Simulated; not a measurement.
# Heat capacity of ZrN from its phonons

ZrN (space group Fm3̄m, No. 225), a = 4.586 Å. The phonons behind the curve were computed with r²SCAN from force constants that density-functional perturbation theory gave on 4 × 4 × 4 wavevectors, at the computed lattice constants.

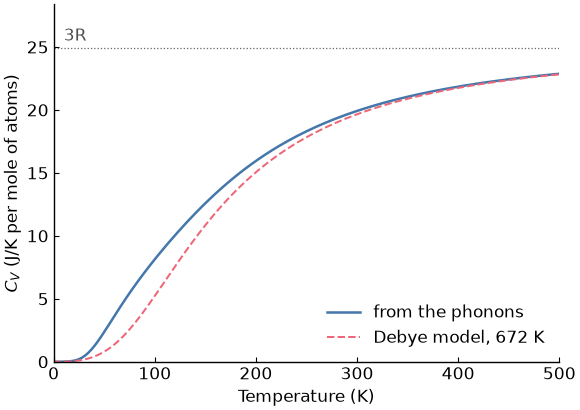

At 300 K the heat capacity is 19.9 J/K per mole of atoms, 80 % of the classical 3R = 24.9. It passes half of the classical value at 149 K. The highest phonon frequency is 509 cm⁻¹, which corresponds to 732 K: far below that temperature the stiffest modes are hardly excited. The dashed line is a Debye model with 672 K, taken from the second moment of the spectrum. It departs most near 88 K, where it is 3.0 J/K lower than the sum over the computed modes. The calculation is harmonic and at constant volume, so a measured heat capacity at constant pressure lies somewhat higher at high temperature.

Cost of the run (DFPT phonons, r2SCAN, ZrN, 2 atoms, k-mesh 20×20×20, cutoff 500 eV, q-mesh 4×4×4): 42 min of wall time on 4 threads of Arm Neoverse V1, shared host.
